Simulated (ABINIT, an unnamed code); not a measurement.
## SnSe2 (P-3m1): one start, several treatments of the self-energy

Aim: compare treatments of exchange, screening and correlation for the gap of SnSe2 (P-3m1).

Method: PBE and many-body steps on it, plane waves, in ABINIT 10.8.3.

**What was measured.**

- Gap 1.21 ± 0.04 eV: quasiparticle gap from STS band edges on large flat area; scanning tunneling spectroscopy, log dI/dV edge fit; 77.6 K; bulk crystal (n-type SnSe2 region of partially converted crystal) (“Lateral heterostructures formed by thermally converting n-type SnSe2 to p-type SnSe”, 2018, arxiv:1804.01202).

- Gap 1 eV: indirect gap from optical absorption (approximate); optical absorption; bulk crystal (quoted in “Lateral heterostructures formed by thermally converting n-type SnSe2 to p-type SnSe”, 2018, arxiv:1804.01202).

- Gap 1.207 eV: direct band-edge excitonic transition; piezoreflectance; 300 K; bulk crystal (CVT-grown single crystal) (“Temperature Dependent Excitonic Transition Energy and Enhanced Electron-Phonon Coupling in Layered Ternary SnS2-xSex Semiconductors with Fully Tunable Stoichiometry”, 2021, pmc:8069899).

**1. The structure**

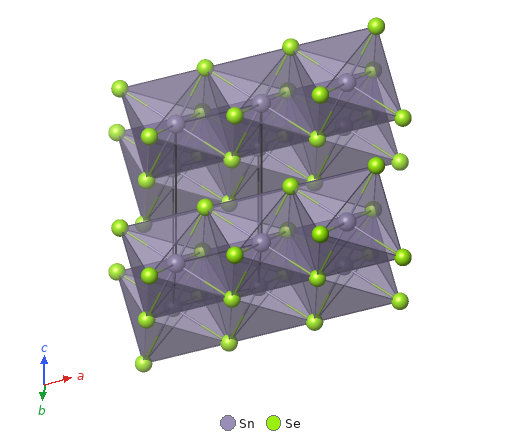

The cell as given, from a free direction (tin purple, selenium green). 2×1×1 cells are drawn. Some periodic images of atoms are drawn too.

The cell and positions come from the Crystallography Open Database and are kept as given unless a step says otherwise.

**2. Empty states on the mesh, 3×3×2 mesh, 582 bands**

This step: ABINIT 10.8.3; DFT, PBE, plane waves, norm-conserving pseudopotentials.

The sums over transitions need many empty states on a uniform mesh; this step solves for them.

The input, run.abi:

```
acell 3*1.0 Angstrom
rprim 
  3.810999999987 0.000000000003 0.000000000000
  -1.905499999996 3.300422813810 0.000000000000
  0.000000000000 0.000000000000 6.136000000000
ntypat 2
znucl 50 34
natom 3
typat 1 2 2
xred 
  0.000000000000 0.000000000000 0.000000000000
  0.333333333333 0.666666666667 0.249000000000
  0.666666666667 0.333333333333 0.751000000000
pp_dirpath "pseudos"
pseudos "Sn.upf, Se.upf"
ecut 48
ngkpt 3 3 2
nshiftk 1
shiftk 0 0 0
kptopt 1
chksymbreak 0
iscf -2
irdden 1
istwfk *1
nband 582
nbdbuf 52
tolwfr 1e-09
nstep 60
prtvol 0
indata_prefix "in"
outdata_prefix "out"
tmpdata_prefix "tmp"
```

Command:

```bash
OMP_NUM_THREADS=1 mpirun -n 4 abinit run.abi > log
```

Numbers of over 12 decimals in the logs are rounded to 6 here.

What it wrote:

```text
.Version 10.8.3 of ABINIT. v10.8.2 released Aug 2026.

 Symmetries : space group P-3 m 1 (#164); Bravais hP (primitive hexag.)
[... echo of the input left out ...]
== DATASET  1 ==================================================================
-   mpi_nproc: 4, omp_nthreads: 1 (-1 if OMP is not activated)

--- !DatasetInfo
iteration_state: {dtset: 1, }
dimensions: {natom: 3, nkpt: 6, mband: 582, nsppol: 1, nspinor: 1, nspden: 1, mpw: 8305, }
cutoff_energies: {ecut:  48.0, pawecutdg:  -1.0, }
[...]
7.39836    7.39837    7.42082    7.42083    7.44429    7.44429    7.47015    7.49919
   7.51970    7.52100    7.52111    7.53902    7.53989    7.55459    7.55527    7.55979
   7.56268    7.56476    7.58445    7.61740    7.61889    7.63468
 prteigrs : prtvol=0 or 1, do not print more k-points.

== END DATASET(S) ==============================================================
================================================================================

 -outvars: echo values of variables after computation  --------
            nband         582
             nkpt           6
          spgroup         164
 [... the other variables as echoed above ...]

 Calculation completed.
```

Run time: 14 min. Hardware: 4 MPI ranks of Arm Neoverse V1, shared host; peak memory 0.89 GiB; 57 min of CPU time.

This step gave:

```
gap                                                           : 1.100 eV
k of the valence top                                          : 0, 0, 0
k of the conduction bottom                                    : 0, 0, 0
least direct gap                                              : 1.100 eV
k points computed                                             : 6
lowest point of the top converged band, above the valence top : 186.9134 eV
```

On this mesh the gap is 1.100 eV.

The density comes from a self-consistent run that is not shown.

**3. Screening, 3×3×2 mesh, 237 bands, screening to 176.9 eV**

The RPA dielectric matrix is built and inverted for each q.

This step: RPA screening on PBE, plane waves, norm-conserving pseudopotentials.

Edit run.abi of step 2 so:

```diff
@@ -21,10 +21,11 @@
 chksymbreak 0
-iscf -2
-irdden 1
 istwfk *1
-nband 582
-nbdbuf 52
-tolwfr 1e-09
-nstep 60
-prtvol 0
+occopt 1
+irdwfk 1
+optdriver 3
+nband 237
+ecuteps 6.5
+inclvkb 2
+awtr 1
+symchi 1
 indata_prefix "in"
```

What it wrote:

```text
.Version 10.8.3 of ABINIT. v10.8.2 released Aug 2026.

 Symmetries : space group P-3 m 1 (#164); Bravais hP (primitive hexag.)
[... echo of the input left out ...]
== DATASET  1 ==================================================================
-   mpi_nproc: 4, omp_nthreads: 1 (-1 if OMP is not activated)

--- !DatasetInfo
iteration_state: {dtset: 1, }
dimensions: {natom: 3, nkpt: 6, mband: 237, nsppol: 1, nspinor: 1, nspden: 1, mpw: 8305, }
cutoff_energies: {ecut:  48.0, pawecutdg:  -1.0, }
electrons: {nelect:   7.00000000E+01, charge:   0.00000000E+00, occopt:   1.00000000E+00, tsmear:   1.00000000E-02, }

 SCREENING: Calculation of the susceptibility and dielectric matrices

 Based on a program developped by R.W. Godby, V. Olevano, G. Onida, and L. Reining.
 Incorporated in ABINIT by V. Olevano, G.-M. Rignanese, and M. Torrent.
.Using double precision arithmetic ; gwpc =  8

[... cell and pseudopotentials left out ...]
--------------------------------------------------------------------------------

 ==== K-mesh for the wavefunctions ====
 Number of points in the irreducible wedge :     6
[... list of points left out ...]
 Together with 12 symmetry operations and time-reversal symmetry
 yields    18 points in the full Brillouin Zone.

 ==== Q-mesh for the screening function ====
 Number of points in the irreducible wedge :     6
[... list of points left out ...]
 Together with 12 symmetry operations and time-reversal symmetry
 yields    18 points in the full Brillouin Zone.

 setmesh: FFT mesh size selected  =    27x   27x   50
          total number of points  =        36450

 vcoul_init : cutoff-mode = AUXILIARY_FUNCTION
 q-points for optical limit:   1
     1)      0.000010    0.000020    0.000030

- screening: taking advantage of time-reversal symmetry
- Maximum band index for partially occupied states nbvw = 35
- Remaining bands to be divided among processors   nbcw = 202
- Number of bands treated by each node ~50

 Number of electrons calculated from density =   70.0000; Expected =   70.0000
 average of density, n =  0.134403
 r_s =    1.2111
 omega_plasma =   35.3638 [eV]

 calculating chi0 at frequencies [eV] :
  1    0.000000E+00    0.000000E+00
  2    0.000000E+00    3.536384E+01

--------------------------------------------------------------------------------
  q-point number  1        q = ( 0.000000, 0.000000, 0.000000) [r.l.u.]
--------------------------------------------------------------------------------
[... chi0 elements left out ...]
 For q-point:  0.000010 0.000020 0.000030
  dielectric constant =  19.5683
  dielectric constant without local fields =  22.2856

  Average fulfillment of the sum rule on Im[epsilon] for q-point    1 :     51.59  [%]
[... wings left out ...]
  q-point number  2        q = ( 0.333333, 0.000000, 0.000000) [r.l.u.]
--------------------------------------------------------------------------------
[... chi0 elements left out ...]
  Average fulfillment of the sum rule on Im[epsilon] for q-point    2 :     54.41  [%]

 [... 4 further q-points ...]
```

Wall time 2.3 min (4 MPI ranks); peak memory 1.8 GiB.

This step gave:

```
ε∞ with local fields, on this mesh, along the program's q direction : 19.57
the same without local fields                                       : 22.29
plasma frequency                                                    : 35.36 eV
plane waves in the screening matrix                                 : 391
```

Local fields lower ε∞ by 12 %. On a Γ-centred mesh this coarse the value itself is usually too large, while a short band sum pulls it down.

**4. G0W0, Godby-Needs plasmon pole**

The self-energy is evaluated for the states that the input lists, and the levels follow from it, in one-shot runs by the linearised quasiparticle equation.

This step: G0W0 on PBE, plane waves, norm-conserving pseudopotentials.

Edit run.abi of step 3 so:

```diff
@@ -24,8 +24,15 @@
 irdwfk 1
-optdriver 3
+optdriver 4
 nband 237
+gwcalctyp 0
+ecutsigx 48
+symsigma 1
+nkptgw 1
+kptgw 
+  0.0000000000 0.0000000000 0.0000000000
+bdgw 
+  33 37
 ecuteps 6.5
-inclvkb 2
-awtr 1
-symchi 1
+irdscr 1
+ppmodel 1
 indata_prefix "in"
```

What it wrote:

```text
.Version 10.8.3 of ABINIT. v10.8.2 released Aug 2026.

 Symmetries : space group P-3 m 1 (#164); Bravais hP (primitive hexag.)
[... echo of the input left out ...]
== DATASET  1 ==================================================================
-   mpi_nproc: 4, omp_nthreads: 1 (-1 if OMP is not activated)

--- !DatasetInfo
iteration_state: {dtset: 1, }
dimensions: {natom: 3, nkpt: 6, mband: 237, nsppol: 1, nspinor: 1, nspden: 1, mpw: 8305, }
cutoff_energies: {ecut:  48.0, pawecutdg:  -1.0, }
electrons: {nelect:   7.00000000E+01, charge:   0.00000000E+00, occopt:   1.00000000E+00, tsmear:   1.00000000E-02, }

 SIGMA: Calculation of the GW corrections

 Based on a program developped by R.W. Godby, V. Olevano, G. Onida, and L. Reining.
 Incorporated in ABINIT by V. Olevano, G.-M. Rignanese, and M. Torrent.
.Using double precision arithmetic ; gwpc =  8

[... cell and pseudopotentials left out ...]
--------------------------------------------------------------------------------

 ==== K-mesh for the wavefunctions ====
 Number of points in the irreducible wedge :     6
[... list of points left out ...]
 Together with 12 symmetry operations and time-reversal symmetry
 yields    18 points in the full Brillouin Zone.

 ==== Q-mesh for screening function ====
 Number of points in the irreducible wedge :     6
[... list of points left out ...]
 Together with 12 symmetry operations and time-reversal symmetry
 yields    18 points in the full Brillouin Zone.

 vcoul_init : cutoff-mode = AUXILIARY_FUNCTION
 q-points for optical limit:   1
     1)      0.000010    0.000020    0.000030
 setmesh: FFT mesh size selected  =    40x   40x   75
          total number of points  =       120000

 Number of electrons calculated from density =   70.0000; Expected =   70.0000
 average of density, n =  0.134403
 r_s =    1.2111
 omega_plasma =   35.3638 [eV]

 === KS Band Gaps ===
  >>>> For spin  1
   Minimum direct gap =   1.0998 [eV], located at k-point      :   0.0000  0.0000  0.0000
   Fundamental gap    =   1.0998 [eV], Top of valence bands at :   0.0000  0.0000  0.0000
                                       Bottom of conduction at :   0.0000  0.0000  0.0000
 SIGMA fundamental parameters:
 PLASMON POLE MODEL  1
 number of plane-waves for SigmaX                 8305
 number of plane-waves for SigmaC and W            391
 number of plane-waves for wavefunctions          8305
 number of bands                                   237
 number of independent spin polarizations            1
 number of spinorial components                      1
 number of k-points in IBZ                           6
 number of q-points in IBZ                           6
 number of symmetry operations                      12
 number of k-points in BZ                           18
 number of q-points in BZ                           18
 number of frequencies for dSigma/dE                 9
 frequency step for dSigma/dE [eV]                0.25
 number of omega for Sigma on real axis              0
 max omega for Sigma on real axis  [eV]           0.00
 zcut for avoiding poles [eV]                     0.10

 EPSILON^-1 parameters (SCR file):
 dimension of the eps^-1 matrix on file            391
 dimension of the eps^-1 matrix used               391
 number of plane-waves for wavefunctions          8305
 number of bands                                   237
 number of q-points in IBZ                           6
 number of frequencies                               2
 number of real frequencies                          1
 number of imag frequencies                          1

 matrix elements of self-energy operator (all in [eV])

 Perturbative Calculation

--- !SelfEnergy_ee
iteration_state: {dtset: 1, }
kpoint     : [   0.000,    0.000,    0.000, ]
spin       : 1
KS_gap     :    1.100
QP_gap     :    1.701
Delta_QP_KS:    0.601
data: !SigmaeeData |
     Band     E0 <VxcDFT>   SigX SigC(E0)      Z dSigC/dE  Sig(E)    E-E0       E
       33   5.249 -14.622 -16.811   1.734   0.789  -0.268 -14.981  -0.359   4.890
       34   5.249 -14.622 -16.811   1.734   0.789  -0.268 -14.981  -0.359   4.890
       35   5.637 -14.683 -16.739   1.591   0.792  -0.263 -15.051  -0.368   5.269
       36   6.737 -13.871 -10.050  -3.534   0.809  -0.237 -13.639   0.233   6.969
       37   8.603 -11.502  -7.047  -4.289   0.814  -0.229 -11.368   0.135   8.738

== END DATASET(S) ==============================================================
================================================================================

 -outvars: echo values of variables after computation  --------
           etotal      0.0000000000E+00
            nband         237
             nkpt           6
          spgroup         164
 [... the other variables as echoed above ...]

 Calculation completed.
```

It took 18 s on 4 MPI ranks; peak memory 1.4 GiB.

Numbers from this step:

```yaml
g0w0_gap_on_the_points_computed: 1.700 eV
starting_gap_on_the_mesh: 1.100 eV
k_of_the_valence_top: 0, 0, 0
k_of_the_conduction_bottom: 0, 0, 0
z_at_the_valence_top: 0.792
z_at_the_conduction_bottom: 0.809
least_direct_g0w0_gap_on_the_computed_points: 1.700 eV
```

The gap on the mesh goes from 1.10 eV to 1.70 eV, a correction of +0.60 eV.

**5. G0W0, von der Linden-Horsch plasmon pole**

Edit run.abi of step 4 so:

```diff
@@ -36,3 +36,3 @@
 irdscr 1
-ppmodel 1
+ppmodel 3
 indata_prefix "in"
```

What it wrote:

```text
.Version 10.8.3 of ABINIT. v10.8.2 released Aug 2026.

 Symmetries : space group P-3 m 1 (#164); Bravais hP (primitive hexag.)
[... echo of the input left out ...]
== DATASET  1 ==================================================================
-   mpi_nproc: 4, omp_nthreads: 1 (-1 if OMP is not activated)

--- !DatasetInfo
iteration_state: {dtset: 1, }
dimensions: {natom: 3, nkpt: 6, mband: 237, nsppol: 1, nspinor: 1, nspden: 1, mpw: 8305, }
cutoff_energies: {ecut:  48.0, pawecutdg:  -1.0, }
electrons: {nelect:   7.00000000E+01, charge:   0.00000000E+00, occopt:   1.00000000E+00, tsmear:   1.00000000E-02, }

 SIGMA: Calculation of the GW corrections

 Based on a program developped by R.W. Godby, V. Olevano, G. Onida, and L. Reining.
 Incorporated in ABINIT by V. Olevano, G.-M. Rignanese, and M. Torrent.
.Using double precision arithmetic ; gwpc =  8

[... cell and pseudopotentials left out ...]
--------------------------------------------------------------------------------

 ==== K-mesh for the wavefunctions ====
 Number of points in the irreducible wedge :     6
[... list of points left out ...]
 Together with 12 symmetry operations and time-reversal symmetry
 yields    18 points in the full Brillouin Zone.

 ==== Q-mesh for screening function ====
 Number of points in the irreducible wedge :     6
[... list of points left out ...]
 Together with 12 symmetry operations and time-reversal symmetry
 yields    18 points in the full Brillouin Zone.

 vcoul_init : cutoff-mode = AUXILIARY_FUNCTION
 q-points for optical limit:   1
     1)      0.000010    0.000020    0.000030
 setmesh: FFT mesh size selected  =    40x   40x   75
          total number of points  =       120000

 Number of electrons calculated from density =   70.0000; Expected =   70.0000
[...]
number of q-points in IBZ                           6
 number of symmetry operations                      12
 number of k-points in BZ                           18
 number of q-points in BZ                           18
 number of frequencies for dSigma/dE                 9
 frequency step for dSigma/dE [eV]                0.25
 number of omega for Sigma on real axis              0
 max omega for Sigma on real axis  [eV]           0.00
 zcut for avoiding poles [eV]                     0.10

 EPSILON^-1 parameters (SCR file):
 dimension of the eps^-1 matrix on file            391
 dimension of the eps^-1 matrix used               391
 number of plane-waves for wavefunctions          8305
 number of bands                                   237
 number of q-points in IBZ                           6
 number of frequencies                               2
 number of real frequencies                          1
 number of imag frequencies                          1

 matrix elements of self-energy operator (all in [eV])

 Perturbative Calculation

--- !SelfEnergy_ee
iteration_state: {dtset: 1, }
kpoint     : [   0.000,    0.000,    0.000, ]
spin       : 1
KS_gap     :    1.100
QP_gap     :    1.791
Delta_QP_KS:    0.691
data: !SigmaeeData |
     Band     E0 <VxcDFT>   SigX SigC(E0)      Z dSigC/dE  Sig(E)    E-E0       E
       33   5.249 -14.622 -16.811   1.022   0.867  -0.153 -15.635  -1.013   4.237
       34   5.249 -14.622 -16.811   1.022   0.867  -0.153 -15.635  -1.013   4.237
       35   5.637 -14.683 -16.739   0.883   0.868  -0.152 -15.700  -1.017   4.620
       36   6.737 -13.871 -10.050  -4.192   0.881  -0.135 -14.198  -0.326   6.410
       37   8.603 -11.502  -7.047  -4.945   0.889  -0.125 -11.938  -0.436   8.167

== END DATASET(S) ==============================================================
================================================================================

 -outvars: echo values of variables after computation  --------
           etotal      0.0000000000E+00
            nband         237
             nkpt           6
          spgroup         164
 [... the other variables as echoed above ...]

 Calculation completed.
```

Wall time 10 s (4 MPI ranks); peak memory 1.2 GiB; 40 s of CPU time.

This step gave:

```yaml
g0w0_gap_on_the_points_computed: 1.79 eV
starting_gap_on_the_mesh: 1.100 eV
k_of_the_valence_top: 0, 0, 0
k_of_the_conduction_bottom: 0, 0, 0
z_at_the_valence_top: 0.868
z_at_the_conduction_bottom: 0.881
least_direct_g0w0_gap_on_the_computed_points: 1.79 eV
```

Against G0W0 in ABINIT (3×3×2 mesh, 237 bands, screening to 176.9 eV, Godby-Needs plasmon pole), the gap moves by +0.090 eV.

**6. G0W0, Engel-Farid plasmon pole**

Edit run.abi of step 5 so:

```diff
@@ -36,3 +36,3 @@
 irdscr 1
-ppmodel 3
+ppmodel 4
 indata_prefix "in"
```

What it wrote:

```text
.Version 10.8.3 of ABINIT. v10.8.2 released Aug 2026.

 Symmetries : space group P-3 m 1 (#164); Bravais hP (primitive hexag.)
[... echo of the input left out ...]
== DATASET  1 ==================================================================
-   mpi_nproc: 4, omp_nthreads: 1 (-1 if OMP is not activated)

--- !DatasetInfo
iteration_state: {dtset: 1, }
dimensions: {natom: 3, nkpt: 6, mband: 237, nsppol: 1, nspinor: 1, nspden: 1, mpw: 8305, }
cutoff_energies: {ecut:  48.0, pawecutdg:  -1.0, }
[...]
35   5.637 -14.683 -16.739   1.323   0.788  -0.270 -15.260  -0.577   5.059
       36   6.737 -13.871 -10.050  -3.840   0.810  -0.234 -13.886  -0.015   6.722
       37   8.603 -11.502  -7.047  -4.498   0.815  -0.226 -11.537  -0.035   8.568

== END DATASET(S) ==============================================================
================================================================================

 -outvars: echo values of variables after computation  --------
           etotal      0.0000000000E+00
            nband         237
             nkpt           6
          spgroup         164
 [... the other variables as echoed above ...]

 Calculation completed.
```

Wall time 10 s (4 MPI ranks); peak memory 1.3 GiB.

This step gave:

| Property | Result |
| --- | --- |
| G0W0 gap on the points computed | 1.663 eV |
| starting gap on the mesh | 1.100 eV |
| k of the valence top | 0, 0, 0 |
| k of the conduction bottom | 0, 0, 0 |
| least direct G0W0 gap on the computed points | 1.663 eV |

Against G0W0 in ABINIT (3×3×2 mesh, 237 bands, screening to 176.9 eV, Godby-Needs plasmon pole), the gap moves by −0.037 eV.

[end of part 1 of 2]

[Paths, hosts, dates, memory and timing lines, banners, echoed tables and standing remarks are left out of the program output.]

[Logs are printed without paths, hosts, clocks, repeated set-up lines and the standing remarks that a program may print on its own settings, such as how far it seeks lower states.]

[Runs of the session that timed out or met a known fault of the program may be left out.]

[Hosts, paths, dates, database ids (printed as entryN), source tags and the programs' standing remarks are cut or masked in the printed files.]

[G0W0 gaps are taken among the corrected bands and points alone; a level outside them can change the order at an edge.]

[Where the unnamed code stands beside ABINIT at settings called matched, ABINIT's density can come from a denser mesh and the files from another edition; pairs whose starting gaps differed by over 0.03 eV were left out, so agreement reads better than it is.]
